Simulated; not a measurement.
# C₃H₆SSi: single points with varied inputs, part 2 of 2

Gaussian basis; the settings change from run to run. The steps go on from the part before.

## Step 7: SPW92/x2c-TZVPPall

Options: atoms shaken by 0.03 Å.

The input, in.yaml:

```yaml
crystal:
  periodic: [false, false, false]
  atoms:
    - {symbol: C, position_ang: [-1.252205, 0.213490, 0.875883]}
    - {symbol: C, position_ang: [-0.112369, -0.451744, 0.074622]}
    - {symbol: Si, position_ang: [1.669165, -0.031226, -0.347168]}
    - {symbol: C, position_ang: [0.117544, -0.081472, -1.351038]}
    - {symbol: S, position_ang: [-0.724288, 0.560331, -2.562064]}
    - {symbol: H, position_ang: [-1.215913, 1.298682, 0.675041]}
    - {symbol: H, position_ang: [-1.122631, -0.034039, 1.946143]}
    - {symbol: H, position_ang: [-2.224069, -0.156327, 0.489260]}
    - {symbol: H, position_ang: [-0.012796, -1.504641, 0.283634]}
    - {symbol: H, position_ang: [2.363425, 1.315297, -0.098787]}
    - {symbol: H, position_ang: [2.597232, -1.273250, -0.128706]}
basis:
  gaussian: {orbitals: x2c-TZVPPall}
hamiltonian: {xc: {name: SPW92}}
output: {forces: true}
```

Run with:

```
$ dft run in.yaml --threads 4 --pin off --events-out ev --progress --plain --max-ram 10444MiB
```

What it wrote (excerpt; [...] marks lines left out):

```text
Functional definition: SPW92
  name "SPW92"
  cite "Dirac, Proc. Camb. Phil. Soc. 26, 376 (1930) doi:10.1017/S0305004100016108"
  cite "Slater, Phys. Rev. 81, 385 (1951) doi:10.1103/PhysRev.81.385"
  cite "Perdew & Wang, Phys. Rev. B 45, 13244 (1992) doi:10.1103/PhysRevB.45.13244"
[...]
1488 factors; their error is unknown
[...]
mean field -21869.37645396 eV, -803.6847610874 hartree, gradient 2.0e-5 eV, S^2 0.000000; 0 other end points of the search recorded, 0 dependent functions left out
[...]
reference -21869.37649567 eV, -803.6847626199 hartree; 27, 27 occupied and 234, 234 virtual orbitals, 1488 factors
Total energy: -21869.37649567 eV, -803.6847626199 hartree
Relativity: scalar
Atom 0 at    -1.252205     0.213490     0.875883 Å, force     0.881973    -0.643645    -0.895661 eV/Å
Atom 1 at    -0.112369    -0.451744     0.074622 Å, force    -1.352884     1.724765    -0.175751 eV/Å
Atom 2 at     1.669165    -0.031226    -0.347168 Å, force     1.243935    -0.235754     0.036547 eV/Å
Atom 3 at     0.117544    -0.081472    -1.351038 Å, force     0.170904    -0.368079     0.615852 eV/Å
Atom 4 at    -0.724288     0.560331    -2.562064 Å, force     0.027879    -0.072815     0.340454 eV/Å
Atom 5 at    -1.215913     1.298682     0.675041 Å, force    -0.053062    -0.087556     0.280452 eV/Å
Atom 6 at    -1.122631    -0.034039     1.946143 Å, force    -0.222601     0.257937    -0.200031 eV/Å
Atom 7 at    -2.224069    -0.156327     0.489260 Å, force     0.169663     0.055688     0.252639 eV/Å
Atom 8 at    -0.012796    -1.504641     0.283634 Å, force     0.110213    -0.916836     0.003487 eV/Å
Atom 9 at     2.363425     1.315297    -0.098787 Å, force    -0.362305    -0.586040    -0.075741 eV/Å
Atom 10 at     2.597232    -1.273250    -0.128706 Å, force    -0.613717     0.872336    -0.182245 eV/Å
Dipole moment:     0.161911    -0.147537     0.499932 e Å
```

Run time: 2.1 s. Hardware: 4 threads, shared host.

Largest force 2.199 eV/Å, dipole 2.62 D.

## Step 8: BHLYP/6-31G*

This run has charge +1, multiplicity 2.

The input, in.yaml:

```yaml
crystal:
  periodic: [false, false, false]
  atoms:
    - {symbol: C, position_ang: [-1.246223, 0.222669, 0.860700]}
    - {symbol: C, position_ang: [-0.129736, -0.426741, 0.094290]}
    - {symbol: Si, position_ang: [1.695537, -0.052006, -0.310490]}
    - {symbol: C, position_ang: [0.151552, -0.094409, -1.311219]}
    - {symbol: S, position_ang: [-0.689740, 0.580526, -2.500585]}
    - {symbol: H, position_ang: [-1.236854, 1.303194, 0.704405]}
    - {symbol: H, position_ang: [-1.158922, 0.023511, 1.930213]}
    - {symbol: H, position_ang: [-2.216309, -0.147176, 0.517894]}
    - {symbol: H, position_ang: [-0.034679, -1.508902, 0.261667]}
    - {symbol: H, position_ang: [2.342920, 1.260529, -0.094780]}
    - {symbol: H, position_ang: [2.587854, -1.218095, -0.131595]}
basis:
  gaussian: {orbitals: "6-31G*"}
total_charge: 1
magnetization: {spin_polarized: true, initial_magnetization: 1}
hamiltonian: {xc: {name: BHLYP}}
```

The command is unchanged.

What it wrote:

```text
Functional definition: BHLYP
  name "BHLYP"
  cite "Becke, J. Chem. Phys. 98, 1372 (1993) doi:10.1063/1.464304"
  cite "Becke, Phys. Rev. A 38, 3098 (1988) doi:10.1103/PhysRevA.38.3098"
  cite "Lee, Yang & Parr, Phys. Rev. B 37, 785 (1988) doi:10.1103/PhysRevB.37.785"
  parameter a = 0.5
  exchange = (1 - a)*b88_x + a*exact_x
  correlation = lyp_c
960 factors; integrals over basis functions are off by at most 7.3e-4 eV
mean field evaluation 1: about -21898.9831 eV, gradient 4.4e1 eV
mean field evaluation 2: about -21887.7939 eV, gradient 6.1e1 eV
mean field evaluation 4: about -21908.5303 eV, gradient 4.3e0 eV
mean field evaluation 8: about -21908.7078 eV, gradient 2.6e-1 eV
mean field evaluation 16: about -21908.7112 eV, gradient 3.3e-3 eV
mean field -21908.71116950 eV, -805.1302852214 hartree, gradient 5.4e-5 eV, S^2 0.761636; 0 other end points of the search recorded, 0 dependent functions left out
reference -21908.71133700 eV, -805.1302913768 hartree; 27, 26 occupied and 68, 69 virtual orbitals, 960 factors
Total energy: -21908.71133700 eV, -805.1302913768 hartree
```

Wall time 2.1 s (4 threads, shared host).

⟨S²⟩ 0.762.

## Step 9: LC-wPBE/pcseg-2

This run has a point charge of 1.00 e beside it, relativity set to scalar, high accuracy, the search for lower states set to full.

in.yaml: that of step 8 with these lines changed.

```diff
@@ -15,5 +15,5 @@
 basis:
-  gaussian: {orbitals: "6-31G*"}
-total_charge: 1
-magnetization: {spin_polarized: true, initial_magnetization: 1}
-hamiltonian: {xc: {name: BHLYP}}
+  gaussian: {orbitals: pcseg-2, point_charges: [{charge: 1.00, position_ang: [6.821, 0.664, -0.995]}]}
+hamiltonian: {xc: {name: LC-wPBE}, pseudopotentials: {relativity: scalar}}
+accuracy: high
+scf: {lower_state_search: full}
```

Launched as before.

What it wrote (excerpt; [...] marks lines left out):

```text
Functional definition: LC-wPBE
  name "LC-wPBE"
  cite "Vydrov & Scuseria, J. Chem. Phys. 125, 234109 (2006) doi:10.1063/1.2409292"
  cite "Heyd & Scuseria, J. Chem. Phys. 120, 7274 (2004) doi:10.1063/1.1668634"
  cite "Ernzerhof & Perdew, J. Chem. Phys. 109, 3313 (1998) doi:10.1063/1.476928"
  cite "Perdew, Burke & Ernzerhof, Phys. Rev. Lett. 77, 3865 (1996) doi:10.1103/PhysRevLett.77.3865"
  parent pbe
[...]
4409 factors; integrals over basis functions are off by at most 4.1e-8 eV
778 factors; integrals over basis functions are off by at most 2.4e-9 eV
[...]
mean field -21956.52878681 eV, -806.8875502455 hartree, gradient 2.3e-8 eV, S^2 0.000000; 0 other end points of the search recorded, 0 dependent functions left out
reference -21956.52878681 eV, -806.8875502455 hartree; 27, 27 occupied and 215, 215 virtual orbitals, 4409 factors
Total energy: -21956.52878681 eV, -806.8875502455 hartree
Relativity: scalar
```

It took 15 s on 4 threads, shared host; peak memory 1.9 GiB.

## Step 10: B2PLYP/STO-3G

Set apart from the defaults: high accuracy.

in.yaml: that of step 9 with these lines changed.

```diff
@@ -15,5 +15,4 @@
 basis:
-  gaussian: {orbitals: pcseg-2, point_charges: [{charge: 1.00, position_ang: [6.821, 0.664, -0.995]}]}
-hamiltonian: {xc: {name: LC-wPBE}, pseudopotentials: {relativity: scalar}}
+  gaussian: {orbitals: STO-3G}
+hamiltonian: {xc: {name: B2PLYP}}
 accuracy: high
-scf: {lower_state_search: full}
```

Same command.

What it wrote (excerpt; [...] marks lines left out):

```text
Functional definition: B2PLYP
  name "B2PLYP"
  cite "Grimme, J. Chem. Phys. 124, 034108 (2006) doi:10.1063/1.2148954"
  cite "Becke, Phys. Rev. A 38, 3098 (1988) doi:10.1103/PhysRevA.38.3098"
  cite "Lee, Yang & Parr, Phys. Rev. B 37, 785 (1988) doi:10.1103/PhysRevB.37.785"
[...]
844 factors; integrals over basis functions are off by at most 2.0e-9 eV
[...]
mean field -21653.16879242 eV, -795.7392760764 hartree, gradient 7.4e-8 eV, S^2 0.000000; 0 other end points of the search recorded, 0 dependent functions left out
13 core orbitals not correlated: weight in the atoms' cores, before any rotation towards them, 0.999 or more for the frozen orbitals, at most 0.000 for the correlated occupied ones
reference -21653.16881618 eV, -795.7392769498 hartree; 14, 14 occupied and 12, 12 virtual orbitals, 844 factors
second order -9.12837461 eV of doubles, -0.00000000 eV of singles
Total energy: -21655.63347733 eV, -795.8298515762 hartree
```

Wall time 1.6 s (4 threads, shared host).

## Step 11: The runs in one table

| level | charge | multiplicity | geometry | functions | energy (eV) | time |
| --- | --- | --- | --- | --- | --- | --- |
| wPBEh/x2c-TZVPPall | 0 | 1 | relaxed | 261 | -21959.106 | 9.5 s |
| B2PLYP/cc-pVDZ | 0 | 1 | shaken | 108 | -21899.115 | 13 s |
| BHLYP/def2-SVPD | 0 | 3 | relaxed | 159 | -21908.556 | 15 s |
| r2SCAN0/def2-TZVPP | 0 | 1 | relaxed | 261 | -21917.566 | 5.5 s |
| SVWN5/6-31++G** | -1 | 2 | relaxed, point charge | 139 | -21826.470 | 7.5 s |
| SPW92/x2c-TZVPPall | 0 | 1 | shaken | 261 | -21869.376 | 2.1 s |
| BHLYP/6-31G* | 1 | 2 | relaxed | 95 | -21908.711 | 2.1 s |
| LC-wPBE/pcseg-2 | 0 | 1 | relaxed, point charge | 242 | -21956.529 | 15 s |
| B2PLYP/STO-3G | 0 | 1 | relaxed | 39 | -21655.633 | 1.6 s |

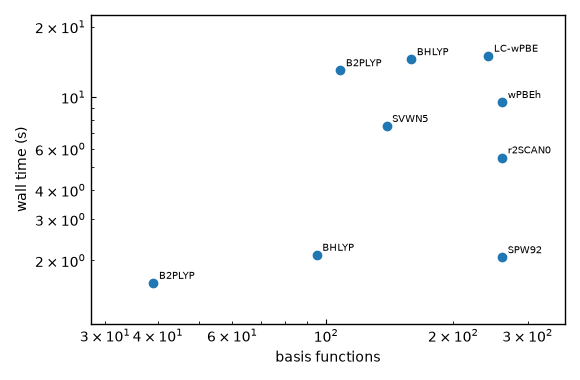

Wall time against the number of basis functions (shared host).

## Step 12: Results

What follows sums up all 2 parts.

| quantity | value |
| --- | --- |
| runs | 9 |
| quickest | B2PLYP/STO-3G, 1.6 s |
| slowest | LC-wPBE/pcseg-2, 15 s |
| spread of total energies, same state and geometry | 303.5 eV |

**Reading.** Run time spans a factor of 9, from B2PLYP/STO-3G to LC-wPBE/pcseg-2. The jobs differ in tasks and options as well as level. The totals spread over 303 eV; they can't be compared across methods or bases. Some of these runs are scalar-relativistic and others not, which shifts the totals of all-electron atoms past neon by eV; core potentials, where a basis has them, take the core out of the total altogether. At the PBE0-D4/def2-TZVP geometry and in the same state, runs without warnings or point charges leave forces up to 0.05 eV/Å (wPBEh/x2c-TZVPPall), against 2.2 eV/Å where the atoms were moved.
